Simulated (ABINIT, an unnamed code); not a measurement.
Two systems, one method.

**A.** SrCl2, space group Fm-3m.

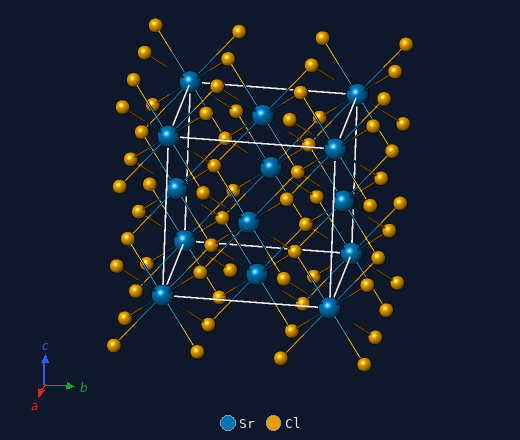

The structure (strontium blue, chlorine orange). Some periodic images of atoms are drawn too.

```xyz
3
Lattice="0.0000 3.3995 3.3995 3.3995 0.0000 3.3995 3.3995 3.3995 0.0000" Properties=species:S:1:pos:R:3 pbc="T T T"
Sr    0.0000    0.0000    0.0000
Cl    1.6998    1.6998    1.6998
Cl    5.0993    5.0993    5.0993
```

Computed with the unnamed code: DFT LDA, scalar-relativistic, plane waves, PseudoDojo norm-conserving pseudopotentials. Run with cutoff 761.919 eV, 6×6×6 k-mesh, fixed occupations.

**B.** CaS (Oldhamite), space group Fm-3m.

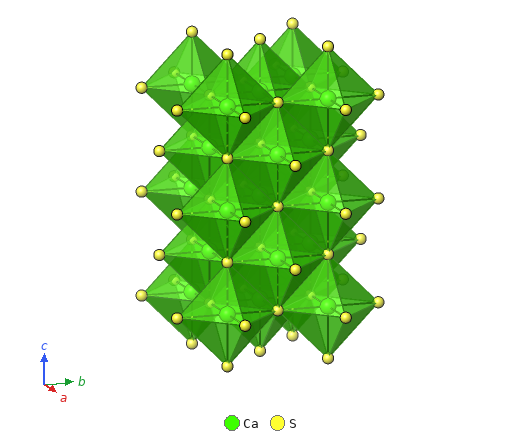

The structure (calcium green, sulfur yellow). 1×1×2 conventional cells are drawn.

```cif
data_structure
_symmetry_space_group_name_H-M 'P 1'
_symmetry_Int_Tables_number 1
_cell_length_a 3.9330
_cell_length_b 3.9330
_cell_length_c 3.9330
_cell_angle_alpha 60.000
_cell_angle_beta 60.000
_cell_angle_gamma 60.000
_cell_volume 43.02
loop_
_atom_site_label
_atom_site_type_symbol
_atom_site_fract_x
_atom_site_fract_y
_atom_site_fract_z
_atom_site_occupancy
Ca1 Ca 0.00000 0.00000 0.00000 1
S2 S 0.50000 0.50000 0.50000 1
```

Settings: cutoff 816.342 eV, 8×8×8 k-mesh, fixed occupations.

**Figure 1.**

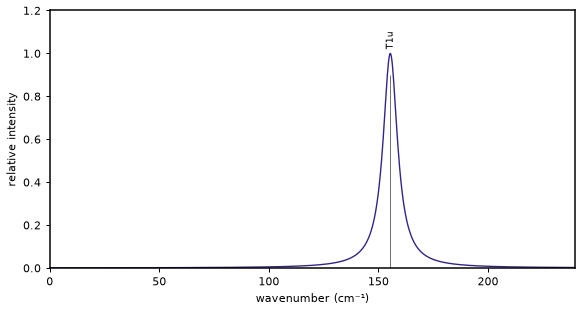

**Figure 2.**

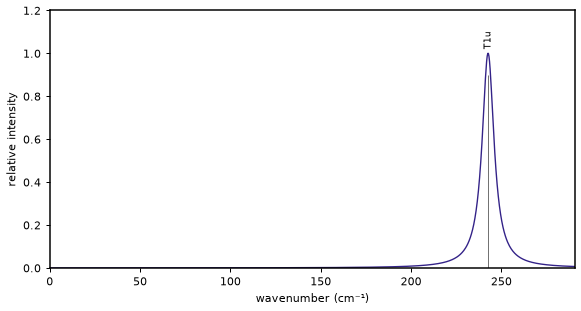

Question: Both figures show the infrared spectrum. Which belongs to which system?

The database entry behind the starting cell differs from later determinations by our own check (0.1 to 0.3 % short, probably kX units), so it need not match the best structure at ambient conditions.

The position of the strongest line is the lowest of the two in figure 1. Light atoms and short, stiff bonds raise frequencies, and B has the shorter bonds (2.78 Å against 2.94 Å). Figure 1 is A, SrCl2. The infrared spectrum is led by the line at 155 cm⁻¹ (T1u). Figure 2 is B, CaS (Oldhamite). The strongest infrared line lies at 243 cm⁻¹ (T1u).

Wall times in the study that this comes from, which may hold more runs than are used here (LDA), on shared hosts:

| program | run | formula | atoms | k-mesh | cutoff | hardware | runs | wall time |
| --- | --- | --- | --- | --- | --- | --- | --- | --- |
| unnamed code | SCF | CaS | 2 | 6×6×6 | 816.3 eV | 2 threads of Intel Xeon at 2.70GHz | 1 | 0.93 s |
| unnamed code | cell relaxation | CaS | 2 | 8×8×8 | 816.3 eV | 2 threads of Intel Xeon at 2.70GHz | 1 | 8.8 s |
| unnamed code | DFPT phonons | CaS | 2 | 8×8×8 | 816.3 eV | 2 threads of Intel Xeon at 2.70GHz | 1 | 28 s |
| unnamed code | SCF | SrCl2 | 3 | 4×4×4 | 761.9 eV | 4 threads of Intel Xeon at 2.70GHz | 1 | 0.7 s |
| unnamed code | cell relaxation | SrCl2 | 3 | 6×6×6 | 761.9 eV | 4 threads of Intel Xeon at 2.70GHz | 1 | 5.1 s |
| unnamed code | DFPT phonons and Raman tensors | SrCl2 | 3 | 6×6×6 | 761.9 eV | 4 threads of Intel Xeon at 2.70GHz | 1 | 81 s |

Each time is that of one step. Some steps read the files of earlier runs, which need not all be listed here.

[Host names and launcher messages were left out of these logs when they were recorded.]

[Logs are printed without paths, hosts, clocks, repeated set-up lines and the standing remarks that a program may print on its own settings, such as how far it seeks lower states.]

[Hosts, paths, dates, database ids (printed as entryN), source tags and the programs' standing remarks are cut or masked in the printed files.]
